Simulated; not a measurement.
# The hydrogen on a lattice site H_O in VO2F (Cc) at charge −1, part 2 of 2

One charge state (−1) of a hydrogen on a lattice site in VO2F (Cc), run in a cell of 64 host atoms with 1 O taken out and 1 H put in.

Plane-wave PAW DFT, PBEsol; relaxation and single points of a defect supercell at fixed charge in a uniform background.

So far: The starting structure; Relaxation, PBEsol.

## (2) Relaxation, PBEsol (continued)

Level of this step: plane-wave PAW DFT, PBEsol; relaxation of all atoms of a defect supercell at fixed charge in a uniform background.

The steps of the relaxation:

```csv
step,energy less that of the first step (eV),largest force component (eV/Å)
1,0.0000,3.4250
2,-1.5618,1.9367
3,-2.1412,0.7507
4,-2.4428,0.4254
5,-2.4750,0.1550
6,-2.4801,0.1527
7,-2.4840,0.0656
8,-2.4859,0.0281
9,-2.4861,0.0268
10,-2.4863,0.0128
```

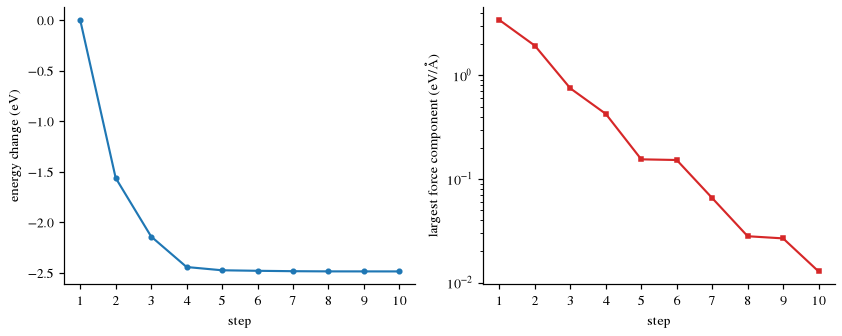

Energy and largest force along the relaxation.

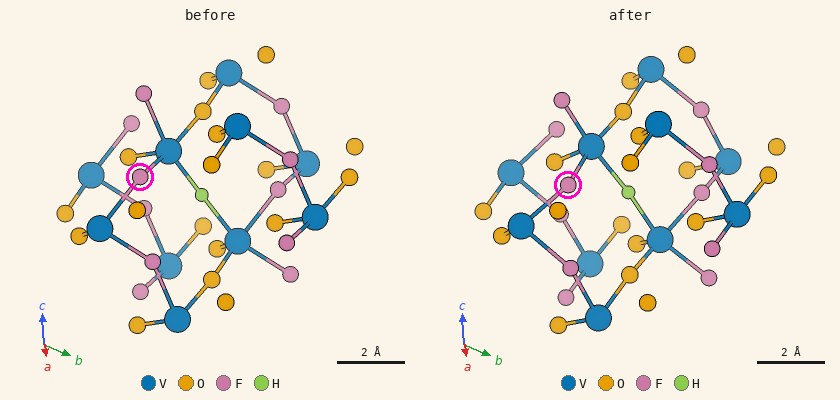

Before and after: the atoms that start within 5 Å of the centre. F48, which moves most, is ringed if it is among them. Bonds to atoms that aren't drawn are left out.

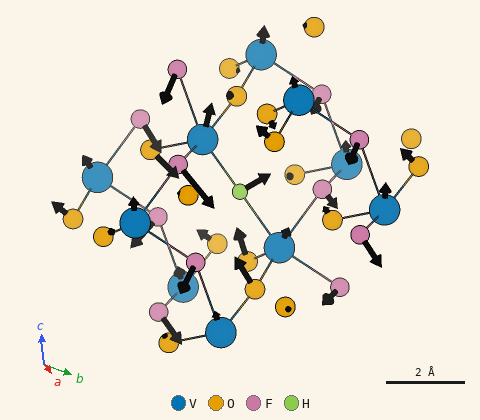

Displacements in the relaxation from the typed sites near the centre, exaggerated, the mean shift taken out; the longest in the cell stands for 0.31 Å. Bonds to atoms that aren't drawn are left out.

The atoms that moved most (Å, from the sites as typed, ahead of the random displacement, the mean shift of all atoms taken out):

```csv
atom,dx,dy,dz,length
F48,0.151,0.214,-0.173,0.313
F39,0.131,-0.158,-0.152,0.255
F47,0.114,-0.132,-0.174,0.247
F40,0.114,0.142,-0.158,0.241
F7,0.014,-0.129,-0.182,0.224
F56,0.100,0.139,-0.129,0.214
F63,0.123,-0.133,-0.111,0.213
F8,0.088,0.141,-0.127,0.209
```

The largest force component ends at 0.0128 eV/Å, within the tolerance of 0.02 eV/Å. The energy fell by 2.49 eV, counted from the randomly displaced start.

Neighbours of H30 at the end:

```csv
atom,distance (Å)
V42,1.800
V17,1.803
F32,2.505
F48,2.509
O36,2.513
O44,2.519
O45,2.521
O19,2.535
O61,2.541
O59,2.553
```

## (3) Levels and charges at this geometry

Defect states can disperse in a cell of this size, so the energy is taken again at a 2×2×2 shifted mesh, on the relaxed structure. This run also reports how far each state near the gap is spread, and the spin density at the nuclei.

The sampling is now a 2×2×2 shifted mesh.

Contents of qm1_M2.point/input.yaml:

```yaml
crystal:
  checkpoint: "../qm1_M2.relax.run"
  host: checkpoint
total_charge: -1
basis:
  ecutwfc: 420
  xc_grid: 2
hamiltonian:
  xc: pbesol
kpoints:
  mp_grid: { grid: [2, 2, 2], shift: [0.5, 0.5, 0.5] }
magnetization:
  spin_polarized: true
  initial_magnetization: 2
  spin_locking: { lock_magnetization: hard }
scf:
  occupations: { method: fermi_dirac, width: 0.01 }
  max_iter: 60
output:
  forces: true
  eigenvalues: true
  charged_corrections:
    epsilon: [[5.36, 0.0, -1.05], [0.0, 4.78, 0.0], [-1.05, 0.0, 5.39]]
    static_epsilon: [[25.77, 0.0, -18.98], [0.0, 17.42, 0.0], [-18.98, 0.0, 27.15]]
    defect_position: [0.515568, 0.495136, 0.529416]
  eigenstates: { localisation: true }
  populations: true
  efg: {}
checkpoint:
  read: "../qm1_M2.relax.run"
  write: "../qm1_M2.point.run"
  compress: false
  write_wavefunctions: false
  write_every: 100000
```

The run is started by

```console
$ dft run input.yaml --threads 4 --pin off --max-ram 7536MiB --backend cpu --events-out ev --progress --plain --runs-dir out
```

Numbers of over 12 decimals in the logs are rounded to 6 here.

Output:

```text
[...]
crystal.checkpoint: the structure is that of <dir>, a `relax` run, at its step 10: its result, under pbesol at a charge of -1 e; 64 atoms read, 0 with a starting moment; crystal.structure_sha256 for this input is
[...]
Crystal: 64 atoms, lattice volume = 803.695 Å³
Basis set: ecut = 420 eV, 15709 PW (Γ), exchange–correlation on 144×144×144 points (8 copies of the dense FFT grid, shifted against one another)
Bands: 319, of which v1, the nominal top of the filled ones, is band 254 counted from 1 (253 counted from 0)
Symmetry: 1 space group operations
[...]
k-points: 4 of 8 (time reversal used)
[...]
Stability of the state it starts from, as read at its close in the collinear treatment: not read negative (Ritz values of 1 − χ₀K, real part plus size of imaginary part, from 1.1 to 1.4, by its mixing steps under no symmetry); [...]
Starting moments: Σ|m| = 2 μB on 64 of 64 sites; this step starts from the density that it was given
[...]
iter 1 solved again at ethr=9.89e-5 eV; its pass at ethr=3.10e-3 eV (dr2=5.02e-1 eV) is discarded
[...]
SCF iter  26: F=-76399.523743 eV  HF=-76399.523743 eV  |F-HF|=4.80e-10  |Δ(HF+E_count)|=  2.47e-10  Δρ=4.06e-7 (↑4.06e-7 ↓3.90e-7)  dr2=1.07e-9  dr2_m=8.48e-10  M=2.000 μB ∫|m|=2.956 μB  ethr=1.69e-12  ⟨swp⟩=2.0  Hψ=4445  notcnv=0
SCF 1 converged in 26 iterations: F = -76399.523743 eV  dr2 = 1.07e-9
[...]
SCF converged after 26 iterations
[...]
Magnetization: 2.0000 μB (255.0000 up, 253.0000 down)
Absolute magnetization: 2.9570 μB (∫|ρ↑−ρ↓|, with the PAW one-centre terms)
[...]
Per-site moments (μB) at R_I (Å): [(0.072247, 0.665058), (0.074654, 0.664733), (-0.00893691, 0.665058), [... 61 left out ...]
Free energy (F): -76399.523743 eV
[...]
Internal energy: -76399.514684 eV  (E = F + TS)
E sigma→0 (E₀):  -76399.519213 eV
Entropy (-TS):   -0.009059 eV (-0.142 meV/atom)
Fermi energy:    5.279676 (↑ 5.305370, ↓ 4.447739) eV
[...]
--- Forces (eV/Å), atoms counted from 1 ---
  atom   1  V     -0.05200279     0.01220454     0.00907929
  atom   2  V     -0.04192724     0.01480321    -0.02261541
  [... 14 atoms left out ...]
  atom  17  V     -0.06299569    -0.06182983    -0.00096800
  [... 1 atom left out ...]
  atom  19  O     -0.08913078    -0.00393563    -0.04712151
  [... 10 atoms left out ...]
  atom  30  H     -0.01021842     0.00493304    -0.00908617
  [... 1 atom left out ...]
  atom  32  F      0.03378635     0.01195138     0.03172104
  [... 3 atoms left out ...]
  atom  36  O      0.03869691     0.01103027     0.01058955
  [... 5 atoms left out ...]
  atom  42  V     -0.04724011     0.13034167    -0.07828430
  [... 1 atom left out ...]
  atom  44  O      0.02833494    -0.03226304     0.02913813
  atom  45  O     -0.07654474    -0.03892893    -0.06706735
  [... 2 atoms left out ...]
  atom  48  F      0.05229878    -0.03265280     0.01151605
  [... 12 atoms left out ...]
  atom  61  O      0.14660495     0.00047142     0.06344677
  [... 3 atoms left out ...]
  max |Σ_I F_I| component: 9.62e-6 eV/Å
--- PAW observables at the nuclei: V_zz in 10²¹ V/m², potentials from the cell's mean, atoms counted from 1 ---
  [... 32 lines on atoms farther from the defect left out ...]
  atom  17  V  V_zz =    +7.277749   η = 0.6743   by run symmetry: allowed
            electrostatic potential = -2684.307631 V   contact ρ = 65851.350311 e/Å³   contact ρ_s (e/Å³): all electrons -0.182179, valence +0.075775
  [... 2 lines on atoms farther from the defect left out ...]
  atom  19  O  V_zz =    +4.387433   η = 0.3959   by run symmetry: allowed
[...]
atom  30  H  V_zz =    +1.312162   η = 0.0064   by run symmetry: allowed
[...]
atom  32  F  V_zz =   +11.723029   η = 0.1378   by run symmetry: allowed
[...]
atom  36  O  V_zz =    -5.743330   η = 0.2470   by run symmetry: allowed
[...]
atom  42  V  V_zz =    +7.391457   η = 0.6009   by run symmetry: allowed
[...]
atom  44  O  V_zz =    -5.725843   η = 0.2545   by run symmetry: allowed
[...]
atom  45  O  V_zz =    +4.352496   η = 0.3530   by run symmetry: allowed
[...]
atom  48  F  V_zz =   +11.615536   η = 0.1664   by run symmetry: allowed
[...]
atom  61  O  V_zz =    +0.689489   η = 0.6733   by run symmetry: allowed
[...]
F Makov-Payne    = n/a  (the rows are of the electrons' constant alone; dft place-levels tells what screens the charge)
[...]
--- Band table (eV; the first three rows and the last of 8) ---
[...]
[... further k-points left out ...]
--- Löwdin populations: 64 sites ---
  site symbol       q [e]    m [muB]
     0      V     11.6055     0.1148
     1      V     11.6043     0.1185
  [... 14 atoms left out ...]
    16      V     11.6561     0.1538
  [... 1 atom left out ...]
    18      O      6.3992    -0.0177
  [... 10 atoms left out ...]
    29      H      1.2571    -0.0053
  [... 1 atom left out ...]
    31      F      7.4790     0.0024
  [... 3 atoms left out ...]
    35      O      6.4774    -0.0335
  [... 5 atoms left out ...]
    41      V     11.6571     0.2050
  [... 1 atom left out ...]
    43      O      6.4807    -0.0430
    44      O      6.3958    -0.0237
  [... 2 atoms left out ...]
    47      F      7.4806     0.0025
  [... 12 atoms left out ...]
    60      O      6.4404    -0.0127
  [... 3 atoms left out ...]
  spilling = 0.003026 (of n_electrons = 508.000000)
```

It took 5.7 min on 4 threads of Arm Neoverse V1, shared host; peak memory 5.1 GiB.

In the SCF lines HF is the Harris–Foulkes energy and dr2 the Hartree energy of the density residual, in eV; the loop may stop once dr2 is under the threshold and the program's other checks hold. Hψ counts applications of the Hamiltonian.

Under PBEsol at a 2×2×2 shifted mesh the largest force component on this structure is 0.15 eV/Å, so it isn't at rest in these settings.

From eigenstates.tsv, first k-point; energies on the run's zero. The participation number counts the atoms that a state is spread over, of 64; bands count from 0.

```csv
spin,band,energy (eV),occupation,participation,largest share on,share
down,247,3.331,1.00,26.3,O36,0.08
down,248,3.351,1.00,22.4,O22,0.09
down,249,3.381,1.00,29.2,O28,0.08
down,250,3.425,1.00,25.5,O46,0.10
down,251,3.457,1.00,13.8,O54,0.10
down,252,3.495,1.00,31.1,O22,0.06
down,253,5.256,0.00,12.7,V49,0.10
down,254,5.356,0.00,11.1,V41,0.13
down,255,5.788,0.00,13.2,V9,0.10
down,256,5.861,0.00,11.3,V34,0.14
down,257,6.134,0.00,16.5,V42,0.12
up,249,3.396,1.00,28.5,O28,0.08
up,250,3.441,1.00,24.6,O46,0.10
up,251,3.448,1.00,15.8,O12,0.09
up,252,3.516,1.00,29.6,O22,0.08
up,253,4.981,1.00,9.9,V25,0.19
up,254,5.052,1.00,13.2,V49,0.10
up,255,5.508,0.00,11.9,V33,0.15
up,256,5.584,0.00,13.4,V9,0.10
up,257,5.960,0.00,8.3,V42,0.23
up,258,6.032,0.00,15.2,V1,0.09
up,259,6.075,0.00,21.8,V42,0.10
```

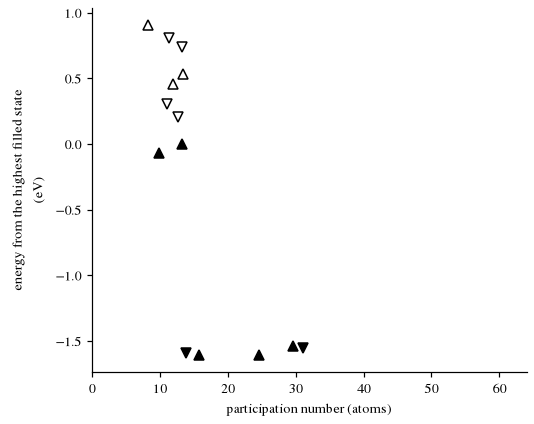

States next to the filling edge at the first k-point: energy against spread. Filled marks are occupied, open marks empty; triangles up and down are the spins.

Löwdin populations of the atoms near the centre, and their excess over far atoms of the same element, which can also hold differences between inequivalent host sites (the log counts sites from 0):

```csv
atom,distance from the centre (Å),electrons,excess
H30,0.19,1.257,-
V42,1.79,11.657,0.047
V17,1.81,11.656,0.046
O45,2.40,6.396,-0.061
O36,2.44,6.477,0.021
F48,2.45,7.481,0.010
O19,2.46,6.399,-0.058
O44,2.59,6.481,0.024
```

The largest moments in the atoms' spheres: V25 0.22, V34 0.20, V42 0.13, V17 0.10, V41 0.08, V18 0.08 μB.

Isotropic hyperfine couplings from the contact spin densities (Fermi contact term with core polarisation, no dipolar part), the largest:

```csv
atom,isotope,distance from the centre (Å),contact spin density (e/Å³),A (MHz)
V25,51V,4.20,-0.370,-32.3
V34,51V,4.01,-0.333,-29.1
V42,51V,1.79,-0.225,-19.6
V17,51V,1.81,-0.182,-15.9
V33,51V,4.01,-0.139,-12.1
V18,51V,5.57,-0.138,-12.0
V41,51V,5.52,-0.137,-11.9
V26,51V,4.25,-0.135,-11.7
V9,51V,5.53,-0.134,-11.7
V49,51V,5.46,-0.133,-11.6
```

## (4) Summary of results

| Item | Value |
| --- | --- |
| charge | −1 |
| total moment | 2.00 μB, locked in the input |
| energy gained in the first finished relaxation of this state as set up | 2.49 eV, from the randomly displaced start |
| largest displacement from the ideal sites | 0.31 Å |
| neighbours of H30 | V 1.80, V 1.80, F 2.50, F 2.51, O 2.51, O 2.52, O 2.52, O 2.53, O 2.54, O 2.55 Å |
| move of H30 off its site | 0.19 Å |
| states at the filling edge | filled in part |

In words: At charge −1 the cell relaxes by 2.49 eV from its start (a figure that depends in part on that start) in its first finished relaxation; after the last one (PBEsol) atoms stand up to 0.31 Å from the ideal sites. The energy fell by 2.486 eV from the randomly displaced start; against the sites as typed, F48 ends farthest off, by 0.31 Å, once the mean shift is taken out. Under PBEsol at a 2×2×2 shifted mesh, some levels at the filling edge are filled in part, under a smearing of 0.01 eV. What this leaves open: PBEsol makes the gap too small and tends to spread out bound carriers; force components of up to 0.15 eV/Å remain in a run at the final settings.

[Logs are printed without paths, hosts, clocks, repeated set-up lines and the standing remarks that a program may print on its own settings, such as how far it seeks lower states.]

[Hosts, paths, dates, database ids (printed as entryN), source tags and the programs' standing remarks are cut or masked in the printed files.]

[A defect's name tells the site on which it was built; relaxed atoms can leave that site.]

[For some hosts the program warned that the k-mesh of the response run may be too coarse for force constants and the static dielectric constant; such warnings are not shown here.]
